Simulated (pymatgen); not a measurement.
# X-ray and neutron powder patterns of KCHO₃

KCHO₃, triclinic, space group P1̄ (No. 2), with a = 3.651 Å, b = 5.591 Å, c = 7.808 Å, α = 107.9°, β = 102.6° and γ = 90.9° (computed by DFT). The two patterns below are simulations from the same structure, for Co Kα radiation (1.7903 Å) and neutrons of 1 Å (without magnetic scattering). The axis d doesn’t depend on the wavelength, so lines of the same planes stand at the same place.

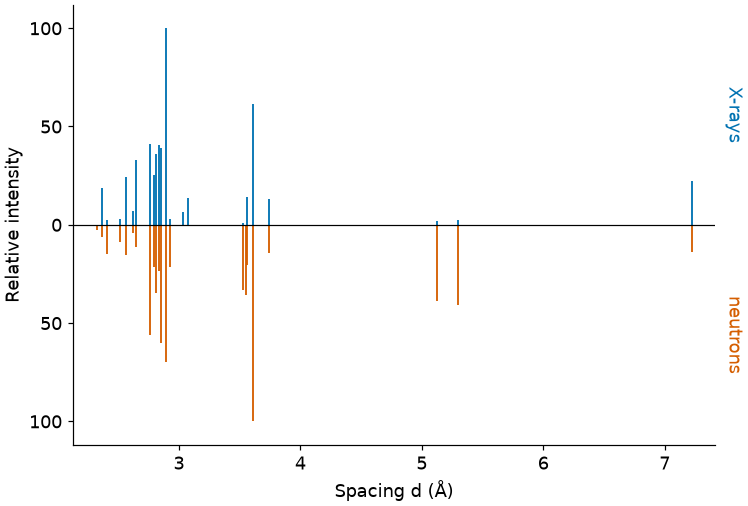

In the range that both cover, (102̄) (d = 2.892 Å) is the strongest line with X-rays and (002) (d = 3.611 Å) with neutrons. (002) goes from 61 % with X-rays to 100 % with neutrons. (102̄) goes from 100 % with X-rays to 70 % with neutrons. X-rays scatter from electrons, so K with 19 of them outweighs H with 1, and the atoms' scattering falls off towards small d. Neutrons scatter from nuclei, without such a fall-off, and with scattering lengths that have nothing to do with the number of electrons: 3.7 fm for K, 5.8 fm for O, 6.6 fm for C and −3.7 fm for H. The negative sign of H means a phase opposite to that of the other nuclei. The X-ray pattern was computed with B factors of 0.9 to 1.1 Å², the neutron pattern with B factors of 0.7 to 1.2 Å². Both patterns are scaled to their strongest line in the range shown; lines under about 1 % are missing. The structure is taken as given: this run doesn't tell whether it is the form that the compound takes at room conditions.

Measured cost of the runs behind these results (pymatgen, KHCO3), all on 1 thread of Arm Neoverse V2, shared host:

| run | wall time |
| --- | --- |
| X-ray powder pattern | 1.3 s |
| neutron powder pattern | 1.2 s |
